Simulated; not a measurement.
## Geometry relaxation of HCl

HCl, computed with RKS PBE0-D4/def2-TZVP.

Figures and captions count atoms from 1; the log counts them from 0 in places.

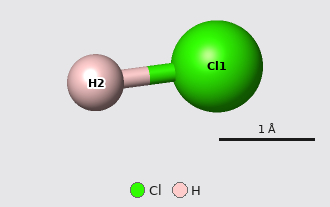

Fig. 1: The input geometry (ball-and-stick view, seen at a tilt; atoms are numbered from 1 in the order of the input).

Input
```yaml
crystal:
  periodic: [false, false, false]
  atoms:
    - {symbol: Cl, position_ang: [-1.226870, -0.539257, -1.159875]}
    - {symbol: H, position_ang: [-0.909490, -0.292422, 0.098057]}
basis:
  gaussian: {orbitals: def2-TZVP}
hamiltonian: {xc: pbe0, dispersion: d4}
relax: {f_tol: 0.005, max_steps: 200}
```

Machine: 2 threads of Arm Neoverse V2, 108 GiB of memory available, shared host.

Launch command:
```bash
dft run in.yaml --threads 2 --pin off --events-out ev --progress --plain --max-ram 4352MiB
```

Output
```
Functional definition: PBE0
  name "PBE0"
  cite "Adamo & Barone, J. Chem. Phys. 110, 6158 (1999) doi:10.1063/1.478522"
  cite "Perdew, Burke & Ernzerhof, Phys. Rev. Lett. 77, 3865 (1996) doi:10.1103/PhysRevLett.77.3865"
  parent pbe
  parameter a = 0.25
  parameter kappa = 0.804
  parameter beta = 0.06672455060314922
  exchange = (1 - a)*pbe_x(kappa = kappa, mu = beta*pi^2/3) + a*exact_x
  correlation = pbe_c(beta = beta)
312 factors; their error is unknown
mean field evaluation 1: about -12535.0265 eV, gradient 9.4e0 eV
mean field evaluation 2: about -12535.0971 eV, gradient 9.0e0 eV
mean field evaluation 4: about -12535.2515 eV, gradient 2.4e-1 eV
mean field evaluation 8: about -12535.2902 eV, gradient 6.5e-4 eV
mean field -12535.29024260 eV, -460.6634196906 hartree, gradient 4.3e-5 eV, S^2 0.000000; 0 other end points of the search recorded, 0 dependent functions left out
the calculation of the forces begins
reference -12535.29025817 eV, -460.6634202629 hartree; 9, 9 occupied and 34, 34 virtual orbitals, 312 factors
relax step   1: F+E_penalty+E_count = -12535.29485228 eV  Δ(F+E_penalty+E_count) = +0.000e0 eV  max|allowed force component| = 1.150e0 eV/Å  Δτ_max = 0.0000 Å  (20 SCF iters, accepted)
these checks for a lower state are left out or cut short: starts, cluster_reference, orbital_swaps, neighbouring_geometries, increment
312 factors; their error is unknown
mean field evaluation 16: about -12535.3124 eV, gradient 8.6e-6 eV
mean field -12535.31243034 eV, -460.6642350750 hartree, gradient 9.1e-6 eV, S^2 0.000000; 0 other end points of the search recorded, 0 dependent functions left out
the calculation of the forces begins
reference -12535.31244577 eV, -460.6642356420 hartree; 9, 9 occupied and 34, 34 virtual orbitals, 312 factors
relax step   2: F+E_penalty+E_count = -12535.31702074 eV  Δ(F+E_penalty+E_count) = -2.217e-2 eV  max|allowed force component| = 4.718e-1 eV/Å  Δτ_max = 0.0129 Å  (25 SCF iters, accepted)
these checks for a lower state are left out or cut short: starts, cluster_reference, orbital_swaps, neighbouring_geometries, increment
312 factors; their error is unknown
mean field -12535.31643966 eV, -460.6643824148 hartree, gradient 9.9e-6 eV, S^2 0.000000; 0 other end points of the search recorded, 0 dependent functions left out
the calculation of the forces begins
reference -12535.31645500 eV, -460.6643829786 hartree; 9, 9 occupied and 34, 34 virtual orbitals, 312 factors
relax step   3: F+E_penalty+E_count = -12535.32101669 eV  Δ(F+E_penalty+E_count) = -3.996e-3 eV  max|allowed force component| = 3.402e-2 eV/Å  Δτ_max = 0.0085 Å  (25 SCF iters, accepted)
these checks for a lower state are left out or cut short: starts, cluster_reference, orbital_swaps, neighbouring_geometries, increment
312 factors; their error is unknown
mean field evaluation 32: about -12535.3165 eV, gradient 1.1e-4 eV
mean field -12535.31645184 eV, -460.6643828623 hartree, gradient 1.1e-5 eV, S^2 0.000000; 0 other end points of the search recorded, 0 dependent functions left out
the calculation of the forces begins
reference -12535.31646718 eV, -460.6643834263 hartree; 9, 9 occupied and 34, 34 virtual orbitals, 312 factors
relax step   4: F+E_penalty+E_count = -12535.32103023 eV  Δ(F+E_penalty+E_count) = -1.354e-5 eV  max|allowed force component| = 1.888e-2 eV/Å  Δτ_max = 0.0009 Å  (18 SCF iters, accepted)
these checks for a lower state are left out or cut short: starts, cluster_reference, orbital_swaps, neighbouring_geometries, increment
312 factors; their error is unknown
mean field -12535.31645841 eV, -460.6643831038 hartree, gradient 3.9e-5 eV, S^2 0.000000; 0 other end points of the search recorded, 0 dependent functions left out
the calculation of the forces begins
reference -12535.31647375 eV, -460.6643836677 hartree; 9, 9 occupied and 34, 34 virtual orbitals, 312 factors
relax step   5: F+E_penalty+E_count = -12535.32103631 eV  Δ(F+E_penalty+E_count) = -6.083e-6 eV  max|allowed force component| = 6.835e-7 eV/Å  Δτ_max = 0.0003 Å  (16 SCF iters, accepted)
```

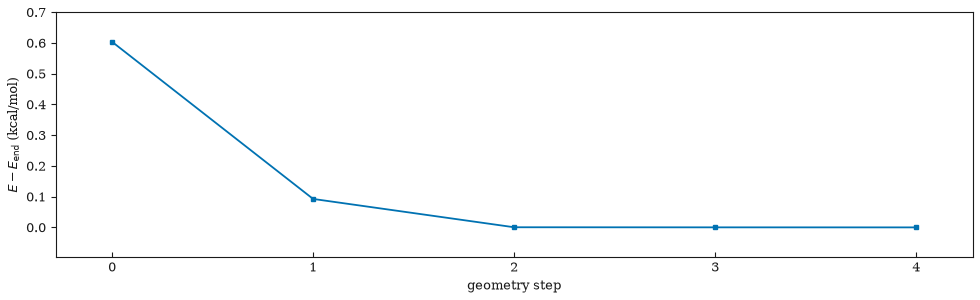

Fig. 2: Progress of the relaxation, step by step (the first geometry is step 0 here and step 1 in the log).

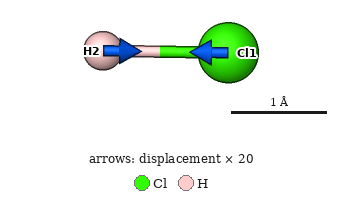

Fig. 3: The starting structure with the displacements as blue arrows, magnified 20 times (ball-and-stick view, seen at a tilt). The two geometries are laid on each other by the best rigid fit. Over 4 geometry steps the energy falls by 0.60 kcal/mol. The largest force component goes from 1.2 to under 0.0001 eV/Å. The largest moves after the best rigid fit, 0.021 Å, are those of Cl1 and H2. Largest moves by element: Cl 0.021 Å, H 0.021 Å. Among the contacts that change: Cl1–H2 1.321 → 1.279 Å. (Atoms are counted from 1 in the order of the input.)

```
312 factors; their error is unknown
mean field -12535.31645841 eV, -460.6643831038 hartree, gradient 3.9e-5 eV, S^2 0.000000; 1 other end points of the search recorded, 0 dependent functions left out
the calculation of the forces begins
reference -12535.31647375 eV, -460.6643836677 hartree; 9, 9 occupied and 34, 34 virtual orbitals, 312 factors
Total energy: -12535.32105166 eV, -460.6645519027 hartree
Atom 0 at    -1.221853    -0.535355    -1.139988 Å, force     0.000000     0.000000     0.000001 eV/Å
Atom 1 at    -0.914507    -0.296324     0.078170 Å, force    -0.000000    -0.000000    -0.000001 eV/Å
Dipole moment:     0.063113     0.049085     0.250148 e Å
```

Trajectory as extended XYZ (Å, eV, eV/Å), 5 frames, from step=1 to step=5
```
2
Properties=species:S:1:pos:R:3:forces:R:3 step=1 energy=-12535.29485
Cl   -1.2269   -0.5393   -1.1599    0.2903   0.2257   1.1504
H    -0.9095   -0.2924    0.0981   -0.2903  -0.2257  -1.1504
2
Properties=species:S:1:pos:R:3:forces:R:3 step=2 energy=-12535.31702
Cl   -1.2238   -0.5368   -1.1476    0.1190   0.0926   0.4718
H    -0.9126   -0.2948    0.0858   -0.1190  -0.0926  -0.4718
2
Properties=species:S:1:pos:R:3:forces:R:3 step=3 energy=-12535.32102
Cl   -1.2217   -0.5353   -1.1395   -0.0086  -0.0067  -0.0340
H    -0.9146   -0.2964    0.0776    0.0086   0.0067   0.0340
2
Properties=species:S:1:pos:R:3:forces:R:3 step=4 energy=-12535.32103
Cl   -1.2219   -0.5354   -1.1403    0.0048   0.0037   0.0189
H    -0.9144   -0.2963    0.0785   -0.0048  -0.0037  -0.0189
2
Properties=species:S:1:pos:R:3:forces:R:3 step=5 energy=-12535.32104
Cl   -1.2219   -0.5354   -1.1400    0.0000   0.0000   0.0000
H    -0.9145   -0.2963    0.0782    0.0000   0.0000   0.0000
```

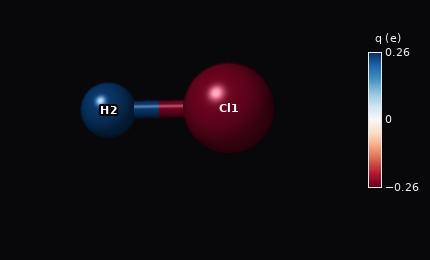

Fig. 4: Mulliken charges, as the colour of each atom (ball-and-stick view, seen on its broad side; atoms are numbered from 1 in the order of the input). By element: Cl −0.25 and H +0.25 e.

Summary

| quantity | value |
| --- | --- |
| outcome | converged |
| total energy | −12535.3211 eV |
| mean-field energy | −12535.3165 eV |
| dispersion energy | −0.0046 eV |
| SCF solution under orbital rotations | stable |
| largest force (length of the vector) at the end | under 0.001 eV/Å |
| dipole moment | 1.26 D |
| wall time | 1.3 s (CPU time 2 s) |
| peak memory | 0.35 GiB |
